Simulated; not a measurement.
Single-point calculation of CH2AlNS

CH2AlNS (AlH2(NCS)), computed with RKS r2SCAN0-D4/def2-TZVP.

The geometry comes from this level: r2SCAN-D4/def2-TZVP.

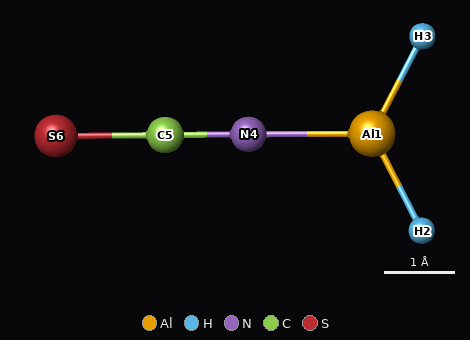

*The input geometry (ball-and-stick view, seen on its broad side; atoms are numbered from 1 in the order of the input). Sticks mark near contacts.*

Bond lengths as drawn: Al–H 1.57 Å, Al–N 1.78 Å, C–N 1.20 Å and C–S 1.57 Å.

The input:
```yaml
crystal:
  periodic: [false, false, false]
  atoms:
    - {symbol: Al, position_ang: [0.656011, 1.135239, 0.000540]}
    - {symbol: H, position_ang: [2.226293, 1.050767, 0.046581]}
    - {symbol: H, position_ang: [-0.192383, 2.459476, -0.038310]}
    - {symbol: N, position_ang: [-0.239283, -0.403137, -0.016318]}
    - {symbol: C, position_ang: [-0.834629, -1.440399, -0.003922]}
    - {symbol: S, position_ang: [-1.615999, -2.801947, 0.011430]}
basis:
  gaussian: {orbitals: def2-TZVP, initial_orbitals: start.molden}
hamiltonian: {xc: {name: r2SCAN0}, dispersion: d4}
scf: {omitted_lower_state_checks: [starts]}
output: {orbitals: {seedname: orbitals}}
```

Machine: 4 threads of Arm Neoverse V1, 95 GiB of memory available, shared host.

Run as:
```bash
dft run in.yaml --threads 4 --pin off --events-out ev --progress --plain --max-ram 3916MiB
```

The program's output:
```
Functional definition: r2SCAN0
  name "r2SCAN0"
  cite "Bursch, Neugebauer, Ehlert & Grimme, J. Chem. Phys. 156, 134105 (2022) doi:10.1063/5.0086040"
  cite "Furness, Kaplan, Ning, Perdew & Sun, J. Phys. Chem. Lett. 11, 8208 (2020) doi:10.1021/acs.jpclett.0c02405"
  cite "Furness, Kaplan, Ning, Perdew & Sun, J. Phys. Chem. Lett. 11, 9248 (2020) doi:10.1021/acs.jpclett.0c03077"
  parent r2scan
  parameter a = 0.25
  parameter k0 = 0.174
  parameter k1 = 0.065
  parameter a1 = 4.9479
  exchange = (1 - a)*r2scan_x(k0 = k0, k1 = k1, a1 = a1) + a*exact_x
  correlation = r2scan_c
these checks for a lower state are left out or cut short: starts
973 factors; their error is unknown
mean field evaluation 1: about -19990.3451 eV, gradient 7.4e0 eV
mean field evaluation 2: about -19990.3854 eV, gradient 4.8e-2 eV
mean field evaluation 4: about -19990.4329 eV, gradient 7.9e-5 eV
mean field -19990.43294008 eV, -734.6348605460 hartree, gradient 1.4e-5 eV, S^2 0.000000; 0 other end points of the search recorded, 0 dependent functions left out
reference -19990.43295065 eV, -734.6348609344 hartree; 22, 22 occupied and 126, 126 virtual orbitals, 973 factors
Total energy: -19990.46914347 eV, -734.6361909960 hartree
Checks for a lower state left out: starts
```

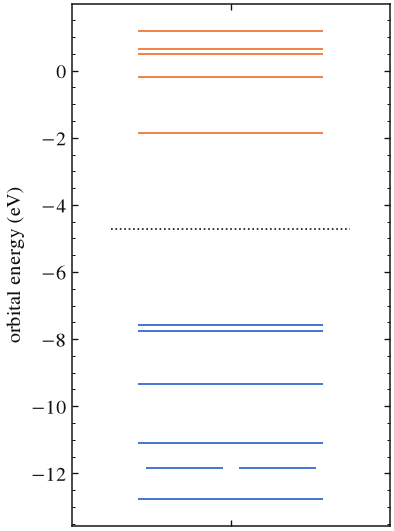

*Orbital energies near the frontier; the dotted line parts filled from empty levels, and levels within 0.02 eV of each other stand side by side.*

Highest filled −7.57 eV, lowest empty −1.85 eV, 5.72 eV apart.

Key numbers:

| quantity | value |
| --- | --- |
| outcome | converged |
| total energy | −19990.4691 eV |
| mean-field energy | −19990.4330 eV |
| dispersion energy | −0.0362 eV |
| SCF solution under orbital rotations | stable |
| HOMO | −7.57 eV |
| LUMO | −1.85 eV |
| wall time | 2.4 s (CPU time 8.3 s) |
| peak memory | 0.31 GiB |
